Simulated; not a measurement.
# Single-point calculation of Al$_{15}$Ga$_{4}$Sb$_{20}$ (part 1 of 2)

The run: single-point calculation of Al$_{15}$Ga$_{4}$Sb$_{20}$ (defect cell, 39 atoms in the cell). Method and program: DFT, PBE, plane waves, PAW, spin-polarised.

The structure derives from a Materials Project entry. Figures and captions count atoms from 1; the log counts them from 0 in places.

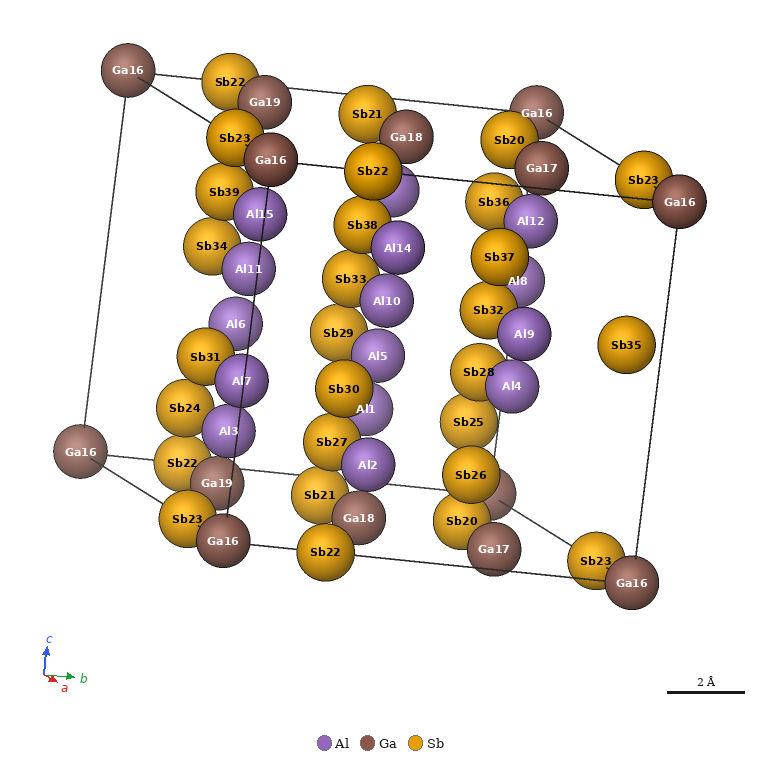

*The input geometry (spheres-only view of the cell of the calculation, seen slightly off an axis; atoms are numbered from 1 in the order of the input). An atom can appear more than once, as a periodic image.*

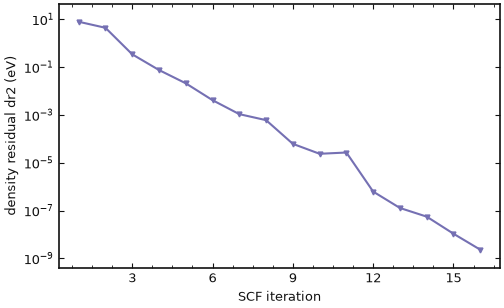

*Convergence of the self-consistent field: density residual dr2 against the SCF iteration.*

The residual falls almost steadily, with no more than small rises.

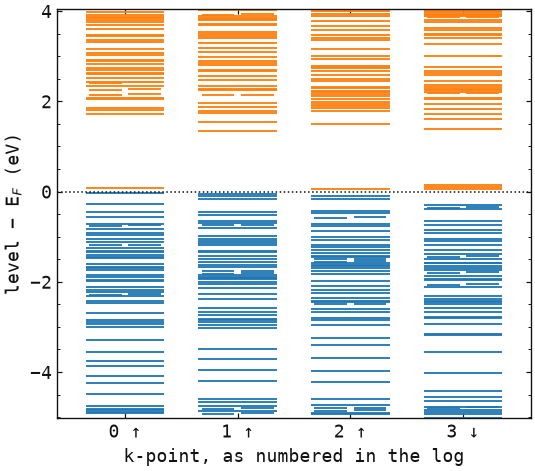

*Kohn–Sham levels near the Fermi level (dotted) at the few k-points that the log prints; levels within 0.02 eV of each other stand side by side.*

The system is metallic on the full mesh.

The input that produced these results follows, with the program's output.

### Input file
```yaml
crystal:
  lattice:
    - [-8.802776243, 0.0, -6.221213298]
    - [-8.802776243, 0.0, 6.221213298]
    - [-2.2006940608, 11.0015176032, -3.110606649]
  atoms:
    - { symbol: Al, position: [0.0523756313, 0.6560978196, 0.1993597183] }
    - { symbol: Al, position: [0.800345528, 0.3996514929, 0.2000061988] }
    - { symbol: Al, position: [0.543927894, 0.1475618335, 0.2002590067] }
    - { symbol: Al, position: [0.5933666479, 0.8008686165, 0.400884761] }
    - { symbol: Al, position: [0.3496012129, 0.5580166655, 0.3980317896] }
    - { symbol: Al, position: [0.1045811963, 0.2959535338, 0.3952039788] }
    - { symbol: Al, position: [0.8576993929, 0.047281003, 0.3945486588] }
    - { symbol: Al, position: [0.1563522081, 0.9454173682, 0.5923488207] }
    - { symbol: Al, position: [0.8997853451, 0.7003272533, 0.5993264715] }
    - { symbol: Al, position: [0.6491263782, 0.4512925703, 0.6006353651] }
    - { symbol: Al, position: [0.4017589027, 0.2002289198, 0.5983543369] }
    - { symbol: Al, position: [0.4476001662, 0.8502950831, 0.8059174579] }
    - { symbol: Al, position: [0.1978989161, 0.5994470933, 0.8010442239] }
    - { symbol: Al, position: [0.9511471625, 0.3497861275, 0.7994221879] }
    - { symbol: Al, position: [0.7008977833, 0.099981115, 0.8005549742] }
    - { symbol: Ga, position: [0.0020561219, 0.9975322496, 0.0031073042] }
    - { symbol: Ga, position: [0.7422878692, 0.7511716283, 0.0028163162] }
    - { symbol: Ga, position: [0.4985468569, 0.5054773466, 0.0011046683] }
    - { symbol: Ga, position: [0.2504862562, 0.2449925906, 0.0048928277] }
    - { symbol: Sb, position: [0.4823188985, 0.7617850657, 0.0177312001], spin: 0.75 }
    - { symbol: Sb, position: [0.2504771587, 0.4974581132, 0.0020532164] }
    - { symbol: Sb, position: [0.0001578832, 0.2491959734, -7.6754e-05] }
    - { symbol: Sb, position: [0.7494397489, 0.9991738576, 0.0015464845] }
    - { symbol: Sb, position: [0.2981438146, 0.1273722689, 0.2005758646], spin: 0.75 }
    - { symbol: Sb, position: [0.0716655427, 0.9014434644, 0.1969925058], spin: 0.75 }
    - { symbol: Sb, position: [0.7995315501, 0.6521774577, 0.2013199148] }
    - { symbol: Sb, position: [0.5479011572, 0.399967885, 0.2001703107] }
    - { symbol: Sb, position: [0.3480281614, 0.8086460921, 0.3814502722], spin: 0.75 }
    - { symbol: Sb, position: [0.1015720595, 0.5493699192, 0.3987181127] }
    - { symbol: Sb, position: [0.8506029587, 0.3002168506, 0.4004646117] }
    - { symbol: Sb, position: [0.6032996946, 0.0481826296, 0.3985727695] }
    - { symbol: Sb, position: [0.647804218, 0.7015760342, 0.6029313311] }
    - { symbol: Sb, position: [0.3989844533, 0.4517302666, 0.59969746] }
    - { symbol: Sb, position: [0.1516412065, 0.1983654252, 0.5987507471] }
    - { symbol: Sb, position: [0.9017305812, 0.9503728661, 0.5986967688] }
    - { symbol: Sb, position: [0.2000804938, 0.8487356054, 0.799123513] }
    - { symbol: Sb, position: [0.9466089362, 0.6009216046, 0.8014326749] }
    - { symbol: Sb, position: [0.7001567596, 0.3513486581, 0.8007517126] }
    - { symbol: Sb, position: [0.4499198807, 0.1006201826, 0.8014895855] }
  host:
    lattice:
      - [-2.2006940608, 11.0015176032, 3.110606649]
      - [2.2006940608, -11.0015176032, 3.110606649]
      - [2.2006940608, 11.0015176032, -3.110606649]
    atoms:
      - { symbol: Al, position: [0.5998700976, -2.4218e-05, 0.5998943156] }
      - { symbol: Al, position: [0.2000773606, 0.0002112833, 0.1998660773] }
      - { symbol: Al, position: [0.800345206, 0.0002112833, 0.8001339227] }
      - { symbol: Al, position: [0.4000814663, -2.4218e-05, 0.4001056844] }
      - { symbol: Ga, position: [0.999831108, 0.999831108, 0.0] }
      - { symbol: Sb, position: [0.2495352962, 0.7495352962, 0.5] }
      - { symbol: Sb, position: [0.8497854849, 0.7499255797, 0.0998599052] }
      - { symbol: Sb, position: [0.4502560775, 0.750204653, 0.7000514246] }
      - { symbol: Sb, position: [0.0501532284, 0.750204653, 0.2999485754] }
      - { symbol: Sb, position: [0.6500656745, 0.7499255797, 0.9001400948] }
basis:
  ecutwfc: 420
  xc_grid: 2
  ecutrho_ratio: 4
kpoints:
  mp_grid: { grid: [2, 2, 2], shift: [0.5, 0.5, 0.5] }
hamiltonian:
  xc: pbe
scf:
  occupations: { method: gaussian, width: 0.01 }
output:
  forces: true
  eigenvalues: true
magnetization:
  spin_polarized: true
```

Run as:
```bash
dft run input.yaml --threads 4 --pin off --max-ram 10240MiB --backend cpu --events-out ev --progress --plain --runs-dir out
```

### Log
```
Engine: dft, aarch64-unknown-linux-gnu
Pseudopotentials: kind: paw
Pseudopotential: Al, paw, valence charge 3, recommended cutoff 420 eV (normal), Al.paw
Pseudopotential: Ga, paw, valence charge 13, recommended cutoff 420 eV (normal), Ga.paw
Pseudopotential: Sb, paw, valence charge 15, recommended cutoff 420 eV (normal), Sb.paw
Functional definition: PBE
  parameter kappa = 0.804
  parameter beta = 0.06672455060314922
  exchange = pbe_x(kappa = kappa, mu = beta*pi^2/3)
  correlation = pbe_c(beta = beta)
Crystal: 39 atoms, lattice volume = 1204.973 Å³
Basis set: ecut = 420 eV, 23507 PW (Γ), exchange–correlation on 150×150×160 points (8 copies of the dense FFT grid, shifted against one another)
Bands: 240, of which v1, the nominal top of the filled ones, is band 199 counted from 1 (198 counted from 0)
Symmetry: 1 space group operations
Space group: P1 (ITA 1), of the structure as read, at distance tolerance 1.1e-4 Å
Magnetic group: BNS 1.1 (UNI 1), of the structure as read, at distance tolerance 1.1e-4 Å
k-points: 4 of 8 (time reversal used)
Non-local potential: Al, projectors of the file, l = 0: 2, l = 1: 2, l = 2: 1
Non-local potential: Ga, projectors of the file, l = 0: 2, l = 1: 2, l = 2: 3, l = 3: 1
Non-local potential: Sb, projectors of the file, l = 0: 2, l = 1: 2, l = 2: 2, l = 3: 2
PAW form: soft (Blöchl's): semilocal exchange-correlation on the pseudo side does not see the compensation charge
PAW one-centre angular grid: Al, 110 points (default); XC on 64 Gauss nodes
PAW one-centre angular grid: Ga, 590 points (default); XC on 64 Gauss nodes
PAW one-centre angular grid: Sb, 590 points (default); XC on 64 Gauss nodes
Initial density: superposition of atomic densities (chi_scale 0.1, normalization cell)
Starting moments: Σ|m| = 3 μB on 4 of 39 sites
Initial wavefunctions: pseudopotential atomic-orbital guess
Functional: x = pbe(κ = 0.804, μ = 0.2195149727645171), c = pbe(β = 0.06672455060314922)
iter 1 solved again at ethr=2.02e-3 eV; its pass at ethr=3.10e-3 eV (dr2=8.02e0 eV) is discarded
SCF iter   1: F=—  HF=-152889.148951 eV  |F-HF|=—  |Δ(HF+E_count)|=         —  Δρ=1.75e-2 (↑1.75e-2 ↓1.74e-2)  dr2=8.02e0  dr2_m=1.66e0  M=1.002 μB ∫|m|=1.038 μB  β_m=0.30  ethr=2.02e-3  ⟨swp⟩=2.0  Hψ=9618  notcnv=0
preconditioner: auto → Resta (q_TF=auto, 2.267 Å⁻¹)  ε∞=3.7  [insulator: Δε(μ)=0.027 eV  Ē_g=9.144 eV  σ=0.010 eV  W_gap=0.94  n_scr=240 (ndim 8)  ℏωp=15.0 eV  f_vac=0.000  D(μ)=5.23/eV (n_scr^D=14)  ε∞_Penn≈3.7]
spin=Collinear: Resta preconditioning applied to the charge; magnetization (m = ρ↑ − ρ↓) channel mixes plain (no charge-response kernel on spin).
SCF iter   2: F=—  HF=-152888.823678 eV  |F-HF|=—  |Δ(HF+E_count)|=   3.25e-1  Δρ=1.28e-2 (↑1.28e-2 ↓1.28e-2)  dr2=4.48e0  dr2_m=8.25e-1  M=1.090 μB ∫|m|=1.118 μB  β_m=0.30  ethr=2.02e-3  ⟨swp⟩=1.0  Hψ=1920  notcnv=0
SCF iter   3: F=—  HF=-152888.311022 eV  |F-HF|=—  |Δ(HF+E_count)|=   5.13e-1  Δρ=6.72e-3 (↑6.29e-3 ↓6.72e-3)  dr2=3.48e-1  dr2_m=4.15e-1  M=1.000 μB ∫|m|=1.032 μB  β_m=0.30  ethr=1.13e-3  ⟨swp⟩=3.1  Hψ=2261  notcnv=0
SCF iter   4: F=—  HF=-152888.355629 eV  |F-HF|=—  |Δ(HF+E_count)|=   4.46e-2  Δρ=4.56e-3 (↑4.34e-3 ↓4.56e-3)  dr2=7.66e-2  dr2_m=2.08e-1  M=0.997 μB ∫|m|=1.028 μB  β_m=0.30  ethr=8.76e-5  ⟨swp⟩=3.2  Hψ=2819  notcnv=0  defer=71
SCF iter   5: F=—  HF=-152888.393942 eV  |F-HF|=—  |Δ(HF+E_count)|=   3.83e-2  Δρ=3.12e-3 (↑3.12e-3 ↓3.11e-3)  dr2=2.13e-2  dr2_m=1.04e-1  M=0.999 μB ∫|m|=1.031 μB  β_m=0.30  ethr=1.93e-5  ⟨swp⟩=3.4  Hψ=2855  notcnv=0  defer=105
SCF iter   6: F=—  HF=-152888.420997 eV  |F-HF|=—  |Δ(HF+E_count)|=   2.71e-2  Δρ=2.19e-3 (↑2.19e-3 ↓2.18e-3)  dr2=4.19e-3  dr2_m=5.20e-2  M=0.999 μB ∫|m|=1.031 μB  β_m=0.30  ethr=5.35e-6  ⟨swp⟩=2.0  Hψ=2725  notcnv=0  defer=287
SCF iter   7: F=—  HF=-152888.431194 eV  |F-HF|=—  |Δ(HF+E_count)|=   1.02e-2  Δρ=1.55e-3 (↑1.55e-3 ↓1.54e-3)  dr2=1.09e-3  dr2_m=2.61e-2  M=1.000 μB ∫|m|=1.032 μB  β_m=0.30  ethr=1.05e-6  ⟨swp⟩=2.0  Hψ=2306  notcnv=0  defer=287
Mixer restart at iter 7: flushing history
spin-set hold released at iteration 7 (site moments contracting): the magnetisation degrees of freedom join the quasi-Newton model from the next iteration; the mixer history was flushed
SCF iter   8: F=—  HF=-152888.434263 eV  |F-HF|=—  |Δ(HF+E_count)|=   3.07e-3  Δρ=1.10e-3 (↑1.10e-3 ↓1.09e-3)  dr2=6.11e-4  dr2_m=1.32e-2  M=1.000 μB ∫|m|=1.033 μB  β_m=0.65  ethr=2.73e-7  ⟨swp⟩=2.0  Hψ=3221  notcnv=0  defer=287
SCF iter   9: F=—  HF=-152888.438772 eV  |F-HF|=—  |Δ(HF+E_count)|=   4.51e-3  Δρ=7.64e-5 (↑7.16e-5 ↓7.64e-5)  dr2=6.23e-5  dr2_m=5.27e-5  M=1.000 μB ∫|m|=1.038 μB  β_m=0.82  ethr=1.54e-7  ⟨swp⟩=3.1  Hψ=3715  notcnv=0  defer=287
SCF iter  10: F=—  HF=-152888.439130 eV  |F-HF|=—  |Δ(HF+E_count)|=   3.58e-4  Δρ=3.89e-5 (↑3.89e-5 ↓3.60e-5)  dr2=2.39e-5  dr2_m=1.32e-5  M=1.000 μB ∫|m|=1.039 μB  β_m=0.91  ethr=1.57e-8  ⟨swp⟩=2.5  Hψ=3302  notcnv=0  defer=287
SCF iter  11: F=—  HF=-152888.439215 eV  |F-HF|=—  |Δ(HF+E_count)|=   8.49e-5  Δρ=1.87e-5 (↑1.25e-5 ↓1.87e-5)  dr2=2.70e-5  dr2_m=9.41e-7  M=1.000 μB ∫|m|=1.040 μB  β_m=0.73  ethr=6.03e-9  ⟨swp⟩=3.1  Hψ=3721  notcnv=0  defer=287
SCF iter  12: F=—  HF=-152888.439213 eV  |F-HF|=—  |Δ(HF+E_count)|=   2.08e-6  Δρ=4.51e-6 (↑4.51e-6 ↓3.84e-6)  dr2=6.26e-7  dr2_m=1.47e-7  M=1.000 μB ∫|m|=1.040 μB  β_m=0.77  ethr=6.03e-9  ⟨swp⟩=2.0  Hψ=2442  notcnv=0  defer=287
SCF iter  13: F=—  HF=-152888.439213 eV  |F-HF|=—  |Δ(HF+E_count)|=   4.38e-7  Δρ=2.30e-6 (↑2.30e-6 ↓2.27e-6)  dr2=1.29e-7  dr2_m=5.00e-8  M=1.000 μB ∫|m|=1.040 μB  β_m=0.89  ethr=1.58e-10  ⟨swp⟩=2.0  Hψ=3126  notcnv=0  defer=287
SCF iter  14: F=—  HF=-152888.439214 eV  |F-HF|=—  |Δ(HF+E_count)|=   2.29e-7  Δρ=9.89e-7 (↑9.58e-7 ↓9.89e-7)  dr2=5.60e-8  dr2_m=7.50e-9  M=1.000 μB ∫|m|=1.040 μB  β_m=0.83  ethr=2.52e-11  ⟨swp⟩=11.8  Hψ=8625  notcnv=0
SCF iter  15: F=—  HF=-152888.439214 eV  |F-HF|=—  |Δ(HF+E_count)|=   2.72e-8  Δρ=4.77e-7 (↑4.77e-7 ↓4.12e-7)  dr2=1.08e-8  dr2_m=1.70e-9  M=1.000 μB ∫|m|=1.040 μB  β_m=0.84  ethr=1.41e-11  ⟨swp⟩=4.0  Hψ=4806  notcnv=0
SCF iter  16: F=-152888.439214 eV  HF=-152888.439214 eV  |F-HF|=1.19e-9  |Δ(HF+E_count)|=   6.84e-9  Δρ=2.03e-7 (↑1.80e-7 ↓2.03e-7)  dr2=2.32e-9  dr2_m=2.92e-10  M=1.000 μB ∫|m|=1.040 μB  ethr=2.72e-12  ⟨swp⟩=3.0  Hψ=4149  notcnv=0
SCF 1 converged in 16 iterations: F = -152888.439214 eV  dr2 = 2.32e-9
  greatest PAW one-centre occupation: 0.996 electrons in one spin orbital (limit 2), on the Sb atom at site 19 (counted from 0), in its partial waves of l = 2
SCF converged after 16 iterations
Magnetization: 1.0000 μB (199.0000 up, 198.0000 down)
Absolute magnetization: 1.0463 μB (∫|ρ↑−ρ↓|, with the PAW one-centre terms)
Spin contamination: 0.0060 ħ² per cell (⟨S²⟩ above its minimum at these occupations)
Per-site moments (μB) at R_I (Å): [(-0.0001361715758349079, 1.114312844670756), (0.0005628035306189899, 1.1121246496186488), (0.00043711148201059096, 1.1138412386678502), (0.0051795699295867905, 1.1124668243300604), (0.0012421017055164359, 1.1150830101755471), (0.010541570605218046, 1.1155342605888827), (0.009608715714463527, 1.1146476730188346), (0.008878239367630788, 1.1151520841188292), (0.003963360441668073, 1.11334950977886), (0.003146802839257861, 1.1109611458215793), (0.0021724438391816, 1.1142268864700684), (0.009618828726628025, 1.1133956057363081), (0.0038958643352524735, 1.1117347228591181), (0.002543301231838088, 1.110076229638559), (0.006314376095499283, 1.1136356978264748), (0.002953865716440507, 1.1112320410946832), (0.009308853765709238, 1.1137083677043982), (0.010840541161296267, 1.1140552141181197), (0.0014589656926181252, 1.1127917660258835), (0.1388676992539907, 1.11891757774449), (0.004812562137100183, 1.1140552141181197), (0.0014210103025008827, 1.1121246496186488), (0.0037086390842001804, 1.1137083677043982), (0.028197520410549858, 1.117765093509228), (0.026796328017135884, 1.1112320410946832), (0.004505501073915178, 1.1145392725641357), (0.002454606287795528, 1.1148316601449206), (0.029800882928569233, 1.1124668243300604), (0.009877093861649273, 1.1152694250388722), (0.00679196726025843, 1.1130674627385082), (0.005563650191053806, 1.1151059233317941), (0.019701315605851973, 1.1109611458215793), (0.006361646584509269, 1.1129926510389585), (0.008467442835871928, 1.1143428592326525), (0.007947357523729106, 1.1147269895698706), (0.005490834982305378, 1.1117347228591181), (0.020030803816106012, 1.110076229638559), (0.021534478840506122, 1.1117569746974976), (0.00222556218073931, 1.1127917660258835)]
Free energy (F): -152888.439214 eV
Harris-Foulkes:  -152888.439214 eV  (|F-HF|=1.19e-9)
Internal energy: -152888.439209 eV  (E = F + TS)
E sigma→0 (E₀):  -152888.439211 eV
Entropy (-TS):   -0.000004 eV (-0.000 meV/atom)
Fermi energy:    5.735576 eV
--- Per-component energies (eV) ---
  E_band       = -4598.827041
  E_kinetic    = 4915.206811
  E_local      = -49886.268596  (includes V_loc(G=0)·N_el)
  E_nonlocal   = 9116.954676
  E_hartree    = 22725.487887
  E_xc         = -3615.541421
  E_vxc        = -2557.918379  (∫ρ·V_xc dr)
  E_paw        = -106498.737663  (= ΣΔE_a)
  E_vpaw       = -11637.778974  (= ΣTr[D̂ρ^β])
  E_aug_tail   = -0.000523  (compensation charges beyond the density's cutoff)
  E_ewald      = -29645.540381
  E_smearing   = -0.000004  (= −TS)
  E_closure    = -0.000000  (closes the sum)
  Σ components = -152888.439214   (vs F -152888.439214, Δ=0.00e0)
```

Time and hardware: the run behind this (39 atoms in its input) took 2.5 min (wall time) on 4 threads of Arm Neoverse V2, with a peak memory of 5.4 GiB. The machine was shared, so the time is rough. The program was a development build.
